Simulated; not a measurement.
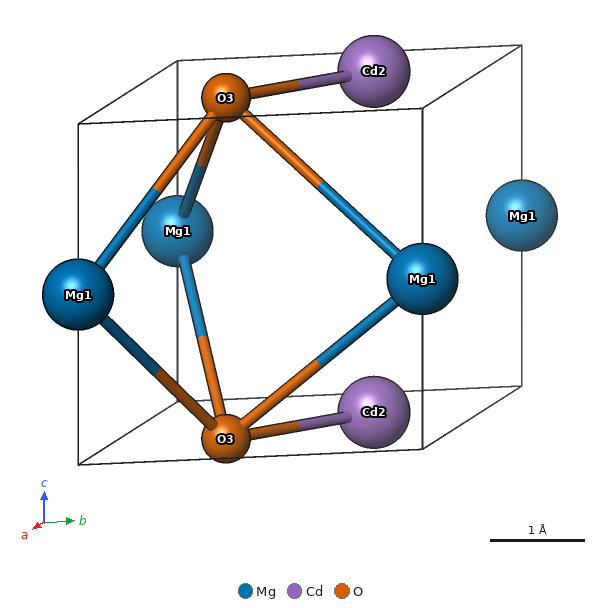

The input geometry (ball-and-stick view of the cell of the calculation, seen slightly off an axis; atoms are numbered from 1 in the order of the input).

## MgCdO: single-point calculation

MgCdO (P-6m2, 3 atoms in the cell), computed with DFT PBE, scalar-relativistic, plane waves, PAW, spin-polarised.

The structure was made by a generator, so it may or may not be a known phase. Figures and captions count atoms from 1; the log counts them from 0 in places.

Input:
```yaml
crystal:
  lattice:
    - [3.77914989, 0.0, 0.0]
    - [-1.88957494, 3.27283981, 0.0]
    - [0.0, 0.0, 3.70048554]
  atoms:
    - { symbol: Mg, position: [0.0, 0.0, 0.5] }
    - { symbol: Cd, position: [0.33333333, 0.66666667, 0.0] }
    - { symbol: O, position: [0.66666667, 0.33333333, 0.0], spin: 1.0 }
basis:
  ecutwfc: 420
kpoints:
  mp_grid: { grid: [6, 6, 6] }
hamiltonian:
  xc: pbe
scf:
  occupations: { method: gaussian, width: 0.1 }
  lower_state_search: "off"
output:
  forces: true
  stress: true
  eigenvalues: true
  populations: true
magnetization:
  spin_polarized: true
```

Run as:
```bash
dft run input.yaml --threads 1 --pin off --max-ram 2560MiB --backend cpu --events-out ev --progress --plain --runs-dir out
```

Log:
```
Engine: dft, x86_64-unknown-linux-gnu
Pseudopotentials: kind: paw
Pseudopotential: Mg, paw, valence charge 10, recommended cutoff 420 eV (normal), Mg.paw
Pseudopotential: Cd, paw, valence charge 20, recommended cutoff 420 eV (normal), Cd.paw
Pseudopotential: O, paw, valence charge 6, recommended cutoff 420 eV (normal), O.paw
Functional definition: PBE
  parameter kappa = 0.804
  parameter beta = 0.06672455060314922
  exchange = pbe_x(kappa = kappa, mu = beta*pi^2/3)
  correlation = pbe_c(beta = beta)
Crystal: 3 atoms, lattice volume = 45.770 Å³
Basis set: ecut = 420 eV, 889 PW (Γ), exchange–correlation on 54×54×50 points (8 copies of the dense FFT grid, shifted against one another)
Bands: 23, of which v1, the nominal top of the filled ones, is band 18 counted from 1 (17 counted from 0)
Symmetry: 12 space group operations
Space group: P-6m2 (ITA 187), of the structure as read, at distance tolerance 3.6e-5 Å
Magnetic group: BNS 187.209 (UNI 1439), of the structure as read, at distance tolerance 3.6e-5 Å
k-points: 28 of 216 (time reversal used)
Non-local potential: Mg, projectors of the file, l = 0: 3, l = 1: 2, l = 2: 1
Non-local potential: Cd, projectors of the file, l = 0: 3, l = 1: 2, l = 2: 2, l = 3: 1
Non-local potential: O, projectors of the file, l = 0: 2, l = 1: 2, l = 2: 1
PAW form: soft (Blöchl's): semilocal exchange-correlation on the pseudo side does not see the compensation charge
PAW one-centre angular grid: Mg, 110 points (default); XC on 64 Gauss nodes
PAW one-centre angular grid: Cd, 590 points (default); XC on 64 Gauss nodes
PAW one-centre angular grid: O, 110 points (default); XC on 64 Gauss nodes
Initial density: superposition of atomic densities (chi_scale 0.1, normalization cell, long waves kept (reshape's long-wave potential 0.01 eV rms))
Starting moments: Σ|m| = 1 μB on 1 of 3 sites
Initial wavefunctions: pseudopotential atomic-orbital guess
Functional: x = pbe(κ = 0.804, μ = 0.2195149727645171), c = pbe(β = 0.06672455060314922)
SCF iter   1: F=—  HF=-10744.924364 eV  |F-HF|=—  |Δ(HF+E_count)|=         —  Δρ=8.26e-2 (↑8.26e-2 ↓2.90e-2)  dr2=5.02e0  dr2_m=4.47e-1  M=0.085 μB ∫|m|=0.389 μB  β_m=0.30  ethr=3.10e-3  ⟨swp⟩=5.3  Hψ=5233  notcnv=0
preconditioner: auto → Resta (q_TF=auto, 2.621 Å⁻¹)  ε∞=4.7  [insulator: Δε(μ)=0.133 eV  Ē_g=12.820 eV  σ=0.100 eV  W_gap=0.65  n_scr=20 (ndim 8)  ℏωp=24.5 eV  f_vac=0.000  D(μ)=0.66/eV (n_scr^D=0)  ε∞_Penn≈4.7]
spin=Collinear: Resta preconditioning applied to the charge; magnetization (m = ρ↑ − ρ↓) channel mixes plain (no charge-response kernel on spin).
SCF iter   2: F=—  HF=-10744.107887 eV  |F-HF|=—  |Δ(HF+E_count)|=   8.16e-1  Δρ=3.42e-2 (↑3.42e-2 ↓2.55e-2)  dr2=2.62e-1  dr2_m=3.08e-1  M=0.010 μB ∫|m|=0.297 μB  β_m=0.30  ethr=3.10e-3  ⟨swp⟩=2.1  Hψ=2537  notcnv=0  defer=45
SCF iter   3: F=—  HF=-10744.160101 eV  |F-HF|=—  |Δ(HF+E_count)|=   5.22e-2  Δρ=2.33e-2 (↑2.17e-2 ↓2.33e-2)  dr2=8.99e-2  dr2_m=1.85e-1  M=0.009 μB ∫|m|=0.232 μB  β_m=0.30  ethr=7.28e-4  ⟨swp⟩=2.0  Hψ=1775  notcnv=0  defer=45
SCF iter   4: F=—  HF=-10744.207347 eV  |F-HF|=—  |Δ(HF+E_count)|=   4.72e-2  Δρ=1.67e-2 (↑1.67e-2 ↓1.61e-2)  dr2=9.50e-3  dr2_m=1.11e-1  M=0.009 μB ∫|m|=0.183 μB  β_m=0.30  ethr=2.50e-4  ⟨swp⟩=2.0  Hψ=2321  notcnv=0  defer=49
SCF iter   5: F=—  HF=-10744.227754 eV  |F-HF|=—  |Δ(HF+E_count)|=   2.04e-2  Δρ=1.28e-2 (↑1.24e-2 ↓1.28e-2)  dr2=9.54e-4  dr2_m=6.61e-2  M=0.009 μB ∫|m|=0.147 μB  β_m=0.30  ethr=2.64e-5  ⟨swp⟩=2.2  Hψ=2317  notcnv=0  defer=49
SCF iter   6: F=—  HF=-10744.240843 eV  |F-HF|=—  |Δ(HF+E_count)|=   1.31e-2  Δρ=9.81e-3 (↑9.75e-3 ↓9.81e-3)  dr2=4.22e-4  dr2_m=3.99e-2  M=0.009 μB ∫|m|=0.119 μB  β_m=0.30  ethr=2.65e-6  ⟨swp⟩=2.0  Hψ=1920  notcnv=0  defer=50
Mixer restart at iter 6: flushing history
spin-set hold released at iteration 6 (site moments contracting): the magnetisation degrees of freedom join the quasi-Newton model from the next iteration; the mixer history was flushed
SCF iter   7: F=—  HF=-10744.248675 eV  |F-HF|=—  |Δ(HF+E_count)|=   7.83e-3  Δρ=7.67e-3 (↑7.62e-3 ↓7.67e-3)  dr2=2.42e-4  dr2_m=2.44e-2  M=0.008 μB ∫|m|=0.096 μB  β_m=0.60  ethr=1.17e-6  ⟨swp⟩=2.0  Hψ=1820  notcnv=0  defer=50
SCF iter   8: F=—  HF=-10744.260994 eV  |F-HF|=—  |Δ(HF+E_count)|=   1.23e-2  Δρ=9.49e-4 (↑9.49e-4 ↓8.40e-4)  dr2=1.39e-5  dr2_m=3.34e-4  M=0.001 μB ∫|m|=0.018 μB  β_m=0.82  ethr=6.73e-7  ⟨swp⟩=3.1  Hψ=2323  notcnv=0  defer=50
SCF iter   9: F=—  HF=-10744.261273 eV  |F-HF|=—  |Δ(HF+E_count)|=   2.80e-4  Δρ=2.29e-4 (↑1.06e-4 ↓2.29e-4)  dr2=2.11e-5  dr2_m=7.36e-6  M=0.000 μB ∫|m|=0.004 μB  β_m=0.89  ethr=3.85e-8  ⟨swp⟩=3.0  Hψ=2364  notcnv=0  defer=50
SCF iter  10: F=—  HF=-10744.261205 eV  |F-HF|=—  |Δ(HF+E_count)|=   6.81e-5  Δρ=1.84e-4 (↑1.84e-4 ↓1.21e-4)  dr2=3.63e-5  dr2_m=8.41e-7  M=0.000 μB ∫|m|=0.001 μB  β_m=0.89  ethr=3.85e-8  ⟨swp⟩=2.1  Hψ=1803  notcnv=0  defer=50
SCF iter  11: F=—  HF=-10744.261200 eV  |F-HF|=—  |Δ(HF+E_count)|=   5.59e-6  Δρ=1.47e-5 (↑1.05e-5 ↓1.47e-5)  dr2=1.08e-7  dr2_m=3.10e-8  M=0.000 μB ∫|m|=0.000 μB  β_m=0.88  ethr=3.85e-8  ⟨swp⟩=2.0  Hψ=1795  notcnv=0  defer=50
iter 12 did not close the SCF: its close was put off for a magnetic moment that had not settled (scf_convergence_deferred on its scf_iter line)
SCF iter  12: F=-10744.261200 eV  HF=-10744.261200 eV  |F-HF|=1.17e-8  |Δ(HF+E_count)|=   1.19e-7  Δρ=5.58e-6 (↑5.58e-6 ↓4.60e-6)  dr2=1.66e-8  dr2_m=5.78e-9  M=0.000 μB ∫|m|=0.000 μB  β_m=0.87  ethr=2.78e-10  ⟨swp⟩=8.8  Hψ=5339  notcnv=0
iter 13 did not close the SCF: its close was put off for a magnetic moment that had not settled (scf_convergence_deferred on its scf_iter line)
SCF iter  13: F=-10744.261200 eV  HF=-10744.261200 eV  |F-HF|=3.18e-9  |Δ(HF+E_count)|=   2.81e-8  Δρ=1.72e-6 (↑1.72e-6 ↓1.40e-6)  dr2=8.51e-10  dr2_m=8.55e-10  M=0.000 μB ∫|m|=0.000 μB  β_m=0.93  ethr=4.61e-11  ⟨swp⟩=1.9  Hψ=3912  notcnv=0
SCF iter  14: F=-10744.261200 eV  HF=-10744.261200 eV  |F-HF|=7.46e-11  |Δ(HF+E_count)|=   5.07e-9  Δρ=3.06e-7 (↑3.06e-7 ↓2.45e-7)  dr2=5.61e-11  dr2_m=2.11e-11  M=0.000 μB ∫|m|=0.000 μB  ethr=2.36e-12  ⟨swp⟩=1.0  Hψ=3348  notcnv=0
WARN: the starting moments were not kept: the SCF closed with an absolute magnetisation of 8.0e-6 μB, where they sum to 1 μB in size (1 site). That is at most 0.1 of that sum. Measured as dr2_m measures the in/out step, that magnetisation stands 9.0e-12 eV from none, at or under the dr2_threshold of 1.0e-7 eV: it is no larger than a step whose dr2_m would equal this threshold. The system may hold no moment; this SCF shows only that its start led to no more than that. To try another start: raise the starting moments (crystal.atoms[].spin, magnetization.per_species, magnetization.initial_magnetization, or on a non-collinear deck that types none of these the spinor_matrix: blocks that start its atoms; where the total moment is fixed, keep their sum and leave initial_magnetization as it is; typed ones take the place of any that the run laid by itself, positive ones on a crystal's lanthanoids without a Hubbard term where scf.initial_density.shell_occupations: [] is typed) or, if the notice of its spin-set hold's release reads "site moments contracting" or "site moments show no strong build", lengthen the hold (scf.mixing.spin_hold: { on: { confirm: 4 } }). Each may lead to a state that holds a moment. A second SCF, from the converged charge density, with the starting moments and any scf.initial_density.shell_occupations laid on it anew, would have followed, and was not run: the deck does not ask for one (magnetization.retry_lost_moments is false, the default). To let it run, set magnetization.retry_lost_moments: true and run the deck again, where that key's refused combinations let it; where memory then withholds it, that run's warning says so.
SCF 1 converged in 14 iterations: F = -10744.261200 eV  dr2 = 5.61e-11
  greatest PAW one-centre occupation: 1.000 electrons in one spin orbital (limit 2), on the Cd atom at site 1 (counted from 0), in its partial waves of l = 0
```

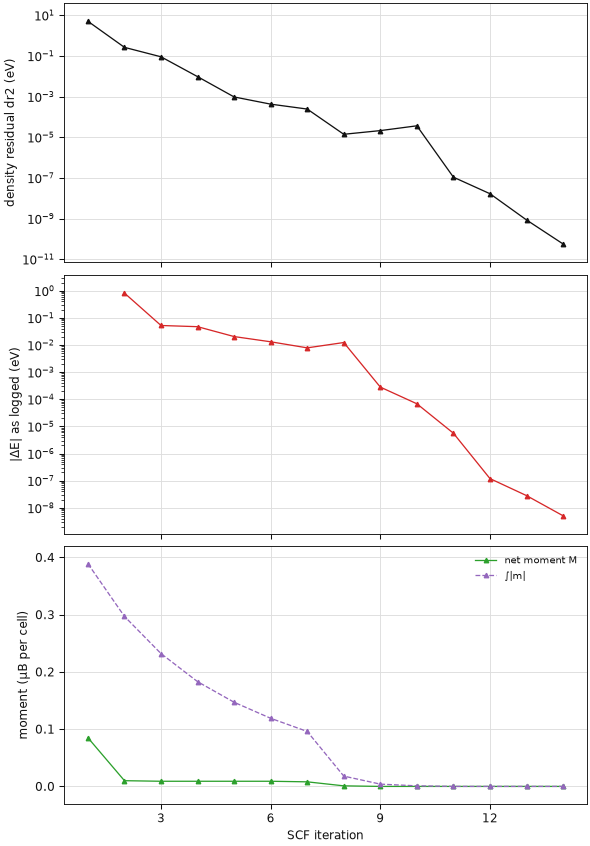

Convergence of the self-consistent field: density residual dr2, size of the energy change and magnetic moment against the SCF iteration. The residual falls almost steadily, with no more than small rises. The net moment stays at 0.0 μB per cell, and ∫|m| falls to zero.

```
SCF converged after 14 iterations
Magnetization: 0.0000 μB (18.0000 up, 18.0000 down)
Absolute magnetization: 0.0000 μB (∫|ρ↑−ρ↓|, with the PAW one-centre terms)
Spin contamination: 0.0000 ħ² per cell (⟨S²⟩ above its minimum at these occupations)
Per-site moments (μB) at R_I (Å): [(-1.145105442055627e-6, 1.1800713220421801), (1.300838859452367e-7, 0.9000309476742602), (1.5897418325421764e-6, 0.9000309476742602)]
Free energy (F): -10744.261200 eV
Harris-Foulkes:  -10744.261200 eV  (|F-HF|=7.46e-11)
Internal energy: -10744.260623 eV  (E = F + TS)
E sigma→0 (E₀):  -10744.260911 eV
Entropy (-TS):   -0.000577 eV (-0.192 meV/atom)
Fermi energy:    11.221252 eV
--- Per-component energies (eV) ---
  E_band       = -752.495979
  E_kinetic    = 756.486513
  E_local      = -5011.018275  (includes V_loc(G=0)·N_el)
  E_nonlocal   = 176.767119
  E_hartree    = 2141.139075
  E_xc         = -280.844187
  E_vxc        = -355.096220  (∫ρ·V_xc dr)
  E_paw        = -4532.275447  (= ΣΔE_a)
  E_vpaw       = -601.915789  (= ΣTr[D̂ρ^β])
  E_aug_tail   = 0.002330  (compensation charges beyond the density's cutoff)
  E_ewald      = -3994.517752
  E_smearing   = -0.000577  (= −TS)
  E_closure    = -0.000000  (closes the sum)
  Σ components = -10744.261200   (vs F -10744.261200, Δ=0.00e0)
--- Forces (eV/Å), atoms counted from 1 ---
  atom   1  Mg     0.00000000    -0.00000000     0.00000000
  atom   2  Cd    -0.00000000     0.00000000     0.00000000
  atom   3  O      0.00000000    -0.00000000     0.00000000
  max |Σ_I F_I| component: 6.01e-17 eV/Å
--- Stress (GPa, compression-positive) ---
       12.629564       0.000000       0.000000
        0.000000      12.629564       0.000000
        0.000000       0.000000       6.678532
  P = ⅓ Tr σ = 10.6459 GPa (106.459 kbar)
--- Band table (eV; the first three rows and the last of 56) ---
  k-point 0 ↑: bands = ["-91.5361", "-65.4100", "-52.6354", "-52.5850", "-52.5850", "-32.1962", "-32.1488", "-32.1488", "-7.4507", "1.6934", "1.6934", "2.2834", "2.5468", "2.5468", "6.2572", "7.6799", "8.6626", "8.6626", "16.3789", "16.5208", "16.5208", "16.6868", "19.9625"]
  k-point 1 ↑: bands = ["-91.5361", "-65.4100", "-52.6358", "-52.5849", "-52.5849", "-32.1970", "-32.1487", "-32.1487", "-7.4250", "1.7001", "1.7001", "2.4086", "2.5159", "2.5159", "5.9549", "7.9468", "8.6903", "8.6903", "14.2261", "16.8672", "16.8672", "19.0067", "20.3333"]
  k-point 2 ↑: bands = ["-91.5360", "-65.4100", "-52.6366", "-52.5849", "-52.5849", "-32.1986", "-32.1486", "-32.1486", "-7.3731", "1.7138", "1.7138", "2.4553", "2.4553", "2.6968", "5.4002", "8.5821", "8.7456", "8.7456", "12.2757", "17.8368", "17.8368", "20.1639", "20.1639"]
  k-point 27 ↓: bands = ["-91.5360", "-65.4098", "-52.6368", "-52.5867", "-52.5864", "-32.1988", "-32.1507", "-32.1506", "-7.1013", "2.0678", "2.2187", "2.3614", "2.3662", "3.0236", "5.8574", "5.9086", "7.6772", "10.3810", "12.9663", "14.9031", "15.0454", "16.5291", "17.6706"]
--- Löwdin populations: 3 sites ---
  site symbol       q [e]    m [muB]
     0     Mg      9.1013    -0.0000
     1     Cd     19.0203     0.0000
     2      O      7.2177     0.0000
  spilling = 0.018353 (of n_electrons = 36.000000)
```

File populations.tsv:
```
# site	symbol	l	j	q_up	q_dn
# orbitals = lowdin
# n_electrons = 36.000000
# spilling = 0.018353
0	Mg	0_2S	-	0.999483	0.999483
0	Mg	0_3S	-	0.551203	0.551205
0	Mg	1_2P	-	2.999975	2.999975
1	Cd	0_4S	-	0.997683	0.997683
1	Cd	0_5S	-	0.541975	0.541975
1	Cd	1_4P	-	2.999216	2.999216
1	Cd	2_4D	-	4.971268	4.971268
2	O	0_2S	-	0.983181	0.983182
2	O	1_2P	-	2.625663	2.625661
```

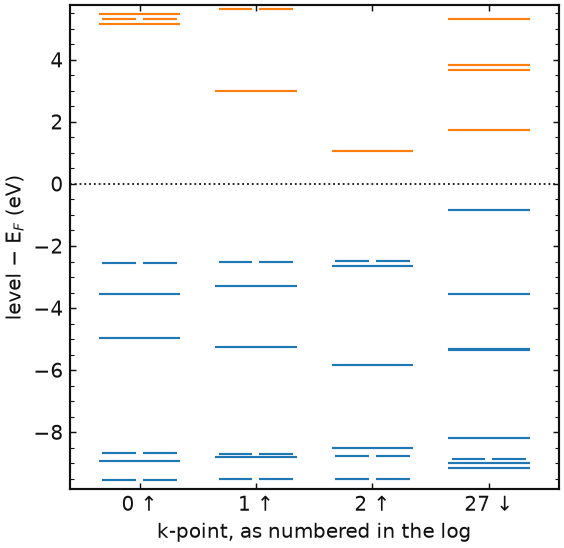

Kohn–Sham levels near the Fermi level (dotted) at the few k-points that the log prints; levels within 0.02 eV of each other stand side by side. The system is metallic on the full mesh.

Results in brief:

```tsv
quantity	value
outcome	converged
space group (tolerance 0.01 Å)	P-6m2 (187)
electrons treated	36
free energy	−10744.2612 eV
Fermi energy	11.221 eV
gap on the k-point mesh	none (metallic)
net moment of the cell	0.00 μB
integrated absolute moment	0.00 μB
pressure	10.65 GPa
largest force (length of the vector)	under 0.001 eV/Å
hardware	1 thread of Intel Xeon (Granite Rapids), 32 GiB of memory available, shared host
wall time	5.2 s
peak memory	0.39 GiB
```

Remarks:

The program warns: some starting moments were not kept. The cell is under a pressure of 10.6 GPa at this level, so it is not at its equilibrium volume.
